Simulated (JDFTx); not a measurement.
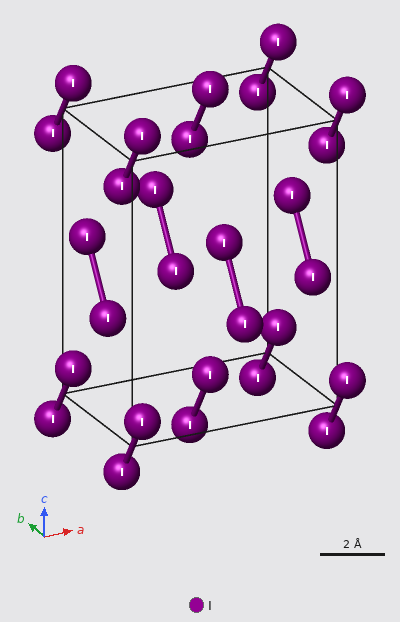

Figure 1. The structure as given in the input (ball-and-stick view of the cell 2 times as large as that of the calculation, set on its symmetry axes, seen at an oblique angle). An atom can appear more than once, as a periodic image.

**I: geometry relaxation (part 1 of 4)**

The run: geometry relaxation of I (4 atoms in the cell). Method and program: Kohn-Sham DFT of a periodic cell, LDA, PseudoDojo-SR-LDA-0.4.1-standard, no spin polarisation (JDFTx 1.7.0 (patched build)).

The structure derives from an entry of the Crystallography Open Database.

**Input**
```
include I.lattice
coords-type Lattice
include I.ionpos

ion-species pseudo/I.upf
elec-cutoff 35 280
elec-ex-corr lda-PW
kpoint-folding 4 4 2
elec-smearing Fermi 0.0018374661
elec-n-bands 21
electronic-SCF nIterations 100 energyDiffThreshold 1e-09
electronic-minimize nIterations 30 energyDiffThreshold 1e-7
forces-output-coords Cartesian
lattice-minimize nIterations 40 energyDiffThreshold 1e-6

dump-name run.$VAR
dump End Ecomponents EigStats BandEigs Kpoints Forces Stress ElecDensity Dtot KEdensity
```

**File I.lattice**
```
lattice \
    6.8692206034     6.8692206034     0.0000000000 \
   -4.5259318630     4.5259318630     0.0000000000 \
    0.0000000000     0.0000000000    18.5069194180
```

**File I.ionpos**
```
ion I      0.6493000000     0.3507000000     0.3844000000 1
ion I      0.1493000000     0.8507000000     0.1156000000 1
ion I      0.3507000000     0.6493000000     0.6156000000 1
ion I      0.8507000000     0.1493000000     0.8844000000 1
```

Hardware: 2 threads of Arm Neoverse V2, 24 GiB of memory available, shared host.

Run as:
```bash
jdftx -c 2 -i I.in -o I.out
```

**Log**
```
*************** JDFTx 1.7.0 (patched build) ***************

Input parsed successfully to the following command list (including defaults):
[... the input with its defaults ...]

---------- Setting up symmetries ----------

Found 8 point-group symmetries of the bravais lattice
Found 8 space-group symmetries with basis
Applied RMS atom displacement 1.60522e-16 bohrs to make symmetries exact.

---------- Initializing the Grid ----------
R =
[      6.86922      6.86922            0  ]
[     -4.52593      4.52593            0  ]
[            0            0      18.5069  ]
unit cell volume = 1150.75
G =
[   0.457343  -0.694132          0  ]
[   0.457343   0.694132         -0  ]
[         -0          0   0.339505  ]
Minimum fftbox size, Smin = [  64  64  140  ]
Chosen fftbox size, S = [  64  64  140  ]

---------- Initializing tighter grid for wavefunction operations ----------
R =
[      6.86922      6.86922            0  ]
[     -4.52593      4.52593            0  ]
[            0            0      18.5069  ]
unit cell volume = 1150.75
G =
[   0.457343  -0.694132          0  ]
[   0.457343   0.694132         -0  ]
[         -0          0   0.339505  ]
Minimum fftbox size, Smin = [  44  44  100  ]
Chosen fftbox size, S = [  48  48  100  ]

---------- Exchange Correlation functional ----------
Initalized Slater LDA exchange.
Initalized Perdew-Wang LDA correlation.

---------- Setting up pseudopotentials ----------
Width of ionic core gaussian charges (only for fluid interactions / plotting) set to 0

Reading pseudopotential file 'pseudo/I.upf':
  'I' pseudopotential, 'SLA  PW   NOGX NOGC' functional
  Generated using ONCVPSP code by D. R. Hamann
  7 valence electrons, 2 orbitals, 6 projectors, 1001 radial grid points, with lMax = 2
    5S    l: 0   occupation:  2.0   eigenvalue: -0.648701
    5P    l: 1   occupation:  5.0   eigenvalue: -0.266021
  Core radius for overlap checks: 2.24 bohrs.

Initialized 1 species with 4 total atoms.

Folded 1 k-points by 4x4x2 to 32 k-points.

---------- Setting up k-points, bands, fillings ----------
Reduced to 14 k-points under symmetry.
Computing the number of bands and number of electrons
Calculating initial fillings.
nElectrons:  28.000000   nBands: 21   nStates: 14

----- Setting up reduced wavefunction bases (one per k-point) -----
average nbasis = 11378.344 , ideal nbasis = 11380.875

---------- Setting up ewald sum ----------
Optimum gaussian width for ewald sums = 3.318129 bohr.
Real space sum over 1183 unit cells with max indices [  6  6  3  ]
Reciprocal space sum over 2541 terms with max indices [  5  5  10  ]

---------- Allocating electronic variables ----------
Initializing wave functions:  linear combination of atomic orbitals
Note: number of bands (21) exceeds available atomic orbitals (16)
I pseudo-atom occupations:   s ( 2 )  p ( 5 )
	FillingsUpdate:  mu: +0.124059257  nElectrons: 28.000000
LCAOMinimize: Iter:   0  F: -46.7867588695748111  |grad|_K:  1.256e-03  alpha:  1.000e+00
	FillingsUpdate:  mu: +0.125357108  nElectrons: 28.000000
LCAOMinimize: Iter:   1  F: -46.7909003153881713  |grad|_K:  1.736e-04  alpha:  8.283e-01  linmin:  8.730e-02  cgtest: -3.717e-01
	FillingsUpdate:  mu: +0.125332475  nElectrons: 28.000000
[... 5 lines of inner loops ...]
LCAOMinimize: Iter:   4  F: -46.7909713081551999  |grad|_K:  1.593e-07  alpha:  8.279e-01  linmin: -1.280e-02  cgtest: -1.680e-02
	FillingsUpdate:  mu: +0.125248430  nElectrons: 28.000000
LCAOMinimize: Iter:   5  F: -46.7909713082186371  |grad|_K:  1.401e-08  alpha:  8.059e-01  linmin: -5.020e-03  cgtest: -2.733e-03
LCAOMinimize: Converged (|Delta F|<1.000000e-06 for 2 iters).

--------- Lattice Minimization ---------

-------- Electronic minimization -----------
Will mix electronic density at each iteration.
	FillingsUpdate:  mu: +0.125248430  nElectrons: 28.000000
	FillingsUpdate:  mu: +0.121182330  nElectrons: 28.000000
SCF: Cycle:  0   F: -46.869154224611890   dF: -7.818e-02   |Residual|: 1.114e-01   |deigs|: 1.211e-01
	FillingsUpdate:  mu: +0.121168860  nElectrons: 28.000000
SCF: Cycle:  1   F: -46.885500693579687   dF: -1.635e-02   |Residual|: 5.359e-02   |deigs|: 5.836e-03
	FillingsUpdate:  mu: +0.121159760  nElectrons: 28.000000
SCF: Cycle:  2   F: -46.889026442221159   dF: -3.526e-03   |Residual|: 9.505e-03   |deigs|: 2.571e-03
	FillingsUpdate:  mu: +0.121163566  nElectrons: 28.000000
SCF: Cycle:  3   F: -46.889116432886887   dF: -8.999e-05   |Residual|: 3.094e-03   |deigs|: 5.075e-04
	FillingsUpdate:  mu: +0.121218818  nElectrons: 28.000000
SCF: Cycle:  4   F: -46.889126775099697   dF: -1.034e-05   |Residual|: 1.248e-03   |deigs|: 2.168e-04
	FillingsUpdate:  mu: +0.121240523  nElectrons: 28.000000
SCF: Cycle:  5   F: -46.889128122213847   dF: -1.347e-06   |Residual|: 2.598e-04   |deigs|: 7.408e-05
	FillingsUpdate:  mu: +0.121250266  nElectrons: 28.000000
SCF: Cycle:  6   F: -46.889128232160182   dF: -1.099e-07   |Residual|: 1.310e-04   |deigs|: 4.367e-05
	FillingsUpdate:  mu: +0.121249829  nElectrons: 28.000000
SCF: Cycle:  7   F: -46.889128256007105   dF: -2.385e-08   |Residual|: 3.323e-05   |deigs|: 3.349e-05
	FillingsUpdate:  mu: +0.121249828  nElectrons: 28.000000
SCF: Cycle:  8   F: -46.889128262442469   dF: -6.435e-09   |Residual|: 8.790e-06   |deigs|: 3.870e-05
	FillingsUpdate:  mu: +0.121249828  nElectrons: 28.000000
SCF: Cycle:  9   F: -46.889128263815444   dF: -1.373e-09   |Residual|: 5.873e-06   |deigs|: 2.641e-05
	FillingsUpdate:  mu: +0.121249638  nElectrons: 28.000000
SCF: Cycle: 10   F: -46.889128264239446   dF: -4.240e-10   |Residual|: 3.158e-06   |deigs|: 3.759e-05
	FillingsUpdate:  mu: +0.121249603  nElectrons: 28.000000
SCF: Cycle: 11   F: -46.889128264390116   dF: -1.507e-10   |Residual|: 1.729e-06   |deigs|: 1.908e-05
SCF: Converged (|Delta E|<1.000000e-09 for 2 iters).

Setting wave functions to eigenvectors of Hamiltonian
WARNING: the partial cores' own exchange and correlation, taken off the total, pulls at atoms by up to 1.5e-04 Eh/a0
   and adds 0.014 GPa to the pressure: cores overlap, or the grid is coarse for them. See exc-core.
# Lattice vectors:
R =
[      6.86922      6.86922            0  ]
[     -4.52593      4.52593            0  ]
[            0            0      18.5069  ]
unit cell volume = 1150.75

# Strain tensor in Cartesian coordinates:
[            0            0            0  ]
[            0            0            0  ]
[            0            0            0  ]

# Stress tensor in Cartesian coordinates [Eh/a0^3]:
[  2.61523e-05            0            0  ]
[            0  4.47495e-05            0  ]
[            0            0  6.25474e-06  ]

# Ionic positions in lattice coordinates:
ion I   0.649300000000000   0.350700000000000   0.384400000000000 1
ion I   0.149300000000000   0.850700000000000   0.115600000000000 1
ion I   0.350700000000000   0.649300000000000   0.615600000000000 1
ion I   0.850700000000000   0.149300000000000   0.884400000000000 1

# Forces in Cartesian coordinates:
force I   0.000000000000000  -0.006603048667927  -0.014022989775983 1
force I  -0.000000000000000  -0.006603048667927   0.014022989775983 1
force I   0.000000000000000   0.006603048667927   0.014022989775983 1
force I  -0.000000000000000   0.006603048667927  -0.014022989775983 1

# Energy components:
   Eewald =      -41.4535117933907529
       EH =        5.1516557868406601
     Eloc =      -20.5552936908025359
      Enl =        8.0513913213085591
      Exc =      -15.7946143698138730
 Exc_core =        5.1572308405760872
       KE =       12.5540137142895336
-------------------------------------
     Etot =      -46.8891281909923308
       TS =        0.0000000733977888
-------------------------------------
        F =      -46.8891282643901164

LatticeMinimize: Iter:   0  F: -46.889128264390116  |grad|_K:  3.153e-02

#--- Lowdin population analysis ---
# oxidation-state I +0.041 +0.041 +0.041 +0.041

-------- Electronic minimization -----------
Will mix electronic density at each iteration.
	FillingsUpdate:  mu: +0.121249603  nElectrons: 28.000000
	FillingsUpdate:  mu: +0.120582836  nElectrons: 28.000000
SCF: Cycle:  0   F: -46.890021184884802   dF: -7.332e-05   |Residual|: 2.803e-03   |deigs|: 4.548e-05
	FillingsUpdate:  mu: +0.120532860  nElectrons: 28.000000
SCF: Cycle:  1   F: -46.890038010759227   dF: -1.683e-05   |Residual|: 1.451e-03   |deigs|: 9.720e-05
	FillingsUpdate:  mu: +0.120488288  nElectrons: 28.000000
SCF: Cycle:  2   F: -46.890042252069144   dF: -4.241e-06   |Residual|: 3.858e-04   |deigs|: 8.052e-05
	FillingsUpdate:  mu: +0.120489155  nElectrons: 28.000000
SCF: Cycle:  3   F: -46.890042361964312   dF: -1.099e-07   |Residual|: 1.124e-04   |deigs|: 1.075e-05
	FillingsUpdate:  mu: +0.120482812  nElectrons: 28.000000
SCF: Cycle:  4   F: -46.890042418209525   dF: -5.625e-08   |Residual|: 5.548e-05   |deigs|: 1.124e-05
	FillingsUpdate:  mu: +0.120482594  nElectrons: 28.000000
SCF: Cycle:  5   F: -46.890042423905172   dF: -5.696e-09   |Residual|: 1.772e-05   |deigs|: 5.768e-06
	FillingsUpdate:  mu: +0.120482687  nElectrons: 28.000000
SCF: Cycle:  6   F: -46.890042425182358   dF: -1.277e-09   |Residual|: 5.582e-06   |deigs|: 5.060e-06
	FillingsUpdate:  mu: +0.120483106  nElectrons: 28.000000
SCF: Cycle:  7   F: -46.890042425442864   dF: -2.605e-10   |Residual|: 4.060e-06   |deigs|: 5.066e-06
	FillingsUpdate:  mu: +0.120483031  nElectrons: 28.000000
SCF: Cycle:  8   F: -46.890042425583957   dF: -1.411e-10   |Residual|: 6.402e-07   |deigs|: 5.404e-06
SCF: Converged (|Delta E|<1.000000e-09 for 2 iters).

Setting wave functions to eigenvectors of Hamiltonian
# Lattice vectors:
R =
[      6.86734      6.86734            0  ]
[     -4.52381      4.52381            0  ]
[            0            0      18.5057  ]
unit cell volume = 1149.82

# Strain tensor in Cartesian coordinates:
[ -0.000274054            0            0  ]
[            0 -0.000468937            0  ]
[            0            0 -6.55444e-05  ]

# Stress tensor in Cartesian coordinates [Eh/a0^3]:
[  2.54619e-05            0            0  ]
[            0  5.28131e-05            0  ]
[            0            0  2.33509e-05  ]

# Ionic positions in lattice coordinates:
ion I   0.650029468413114   0.349970531586886   0.383642283955570 1
ion I   0.150029468413114   0.849970531586886   0.116357716044430 1
ion I   0.349970531586886   0.650029468413114   0.616357716044430 1
ion I   0.849970531586886   0.150029468413114   0.883642283955570 1

# Forces in Cartesian coordinates:
force I   0.000000000000000  -0.005237235243559  -0.011765669641650 1
force I  -0.000000000000000  -0.005237235243559   0.011765669641650 1
force I   0.000000000000000   0.005237235243559   0.011765669641650 1
force I  -0.000000000000000   0.005237235243559  -0.011765669641650 1

# Energy components:
   Eewald =      -41.5075577393581838
       EH =        5.1126579332005502
     Eloc =      -20.4541814377874651
      Enl =        8.0473840751891448
      Exc =      -15.7897732160856048
 Exc_core =        5.1572222245120525
       KE =       12.5442058390815685
-------------------------------------
     Etot =      -46.8900423212479325
       TS =        0.0000001043360265
-------------------------------------
        F =      -46.8900424255839567

LatticeMinimize: Iter:   1  F: -46.890042425583957  |grad|_K:  2.667e-02  alpha:  1.000e+00  linmin: -3.504e-01

#--- Lowdin population analysis ---
# oxidation-state I +0.040 +0.040 +0.040 +0.040

-------- Electronic minimization -----------
Will mix electronic density at each iteration.
	FillingsUpdate:  mu: +0.120483031  nElectrons: 28.000000
	FillingsUpdate:  mu: +0.123961910  nElectrons: 28.000000
SCF: Cycle:  0   F: -46.826559621048581   dF: -2.906e-03   |Residual|: 1.311e-01   |deigs|: 3.608e-03
	FillingsUpdate:  mu: +0.123105734  nElectrons: 28.000000
SCF: Cycle:  1   F: -46.878484431826912   dF: -5.192e-02   |Residual|: 5.905e-02   |deigs|: 2.970e-03
	FillingsUpdate:  mu: +0.122496744  nElectrons: 28.000000
SCF: Cycle:  2   F: -46.893513264427156   dF: -1.503e-02   |Residual|: 1.776e-02   |deigs|: 2.519e-03
	FillingsUpdate:  mu: +0.122753017  nElectrons: 28.000000
SCF: Cycle:  3   F: -46.893434054401645   dF: +7.921e-05   |Residual|: 6.112e-03   |deigs|: 4.210e-04
	FillingsUpdate:  mu: +0.122722872  nElectrons: 28.000000
SCF: Cycle:  4   F: -46.893612057559871   dF: -1.780e-04   |Residual|: 1.862e-03   |deigs|: 2.762e-04
	FillingsUpdate:  mu: +0.122735087  nElectrons: 28.000000
SCF: Cycle:  5   F: -46.893611676574871   dF: +3.810e-07   |Residual|: 7.479e-04   |deigs|: 3.235e-05
	FillingsUpdate:  mu: +0.122746743  nElectrons: 28.000000
SCF: Cycle:  6   F: -46.893613195250076   dF: -1.519e-06   |Residual|: 1.326e-04   |deigs|: 3.408e-05
	FillingsUpdate:  mu: +0.122747448  nElectrons: 28.000000
SCF: Cycle:  7   F: -46.893613249419261   dF: -5.417e-08   |Residual|: 6.244e-05   |deigs|: 7.261e-06
	FillingsUpdate:  mu: +0.122746593  nElectrons: 28.000000
SCF: Cycle:  8   F: -46.893613256181986   dF: -6.763e-09   |Residual|: 1.493e-05   |deigs|: 5.529e-06
	FillingsUpdate:  mu: +0.122746373  nElectrons: 28.000000
SCF: Cycle:  9   F: -46.893613257051953   dF: -8.700e-10   |Residual|: 1.654e-05   |deigs|: 5.893e-06
	FillingsUpdate:  mu: +0.122746589  nElectrons: 28.000000
SCF: Cycle: 10   F: -46.893613258201000   dF: -1.149e-09   |Residual|: 3.571e-06   |deigs|: 6.073e-06
	FillingsUpdate:  mu: +0.122746523  nElectrons: 28.000000
SCF: Cycle: 11   F: -46.893613258368724   dF: -1.677e-10   |Residual|: 1.535e-06   |deigs|: 5.343e-06
	FillingsUpdate:  mu: +0.122746501  nElectrons: 28.000000
SCF: Cycle: 12   F: -46.893613258413772   dF: -4.505e-11   |Residual|: 4.580e-07   |deigs|: 4.558e-06
SCF: Converged (|Delta E|<1.000000e-09 for 2 iters).

Setting wave functions to eigenvectors of Hamiltonian
# Lattice vectors:
R =
[       6.8497       6.8497            0  ]
[      -4.4909       4.4909            0  ]
[            0            0      18.3949  ]
unit cell volume = 1131.7

# Strain tensor in Cartesian coordinates:
[  -0.00284239            0            0  ]
[            0  -0.00774035            0  ]
[            0            0  -0.00605482  ]

# Stress tensor in Cartesian coordinates [Eh/a0^3]:
[  2.16089e-05            0            0  ]
[            0  7.52905e-05            0  ]
[            0            0  6.98243e-05  ]

# Ionic positions in lattice coordinates:
ion I   0.652971356512803   0.347028643487197   0.379553895508090 1
ion I   0.152971356512803   0.847028643487197   0.120446104491910 1
ion I   0.347028643487197   0.652971356512803   0.620446104491910 1
ion I   0.847028643487197   0.152971356512803   0.879553895508090 1

# Forces in Cartesian coordinates:
force I  -0.000000000000000  -0.001269850440212  -0.003786221649794 1
force I   0.000000000000000  -0.001269850440212   0.003786221649794 1
force I  -0.000000000000000   0.001269850440212   0.003786221649794 1
force I   0.000000000000000   0.001269850440212  -0.003786221649794 1

# Energy components:
   Eewald =      -41.8944956520374916
       EH =        4.8950436764010448
     Eloc =      -19.8290233927567030
      Enl =        8.0365262739556798
      Exc =      -15.7804088856202132
 Exc_core =        5.1571971414265949
       KE =       12.5215479858492920
-------------------------------------
     Etot =      -46.8936128527817999
       TS =        0.0000004056319693
-------------------------------------
        F =      -46.8936132584137724

LatticeMinimize: Iter:   2  F: -46.893613258413772  |grad|_K:  1.386e-02  alpha:  1.000e+00  linmin: -1.274e-01

#--- Lowdin population analysis ---
# oxidation-state I +0.037 +0.037 +0.037 +0.037
```

Cost: the LDA cell relaxation behind this (4 atoms in its input) took 13 min of wall time on 2 threads of Arm Neoverse V2. The machine was shared, so the time is rough.
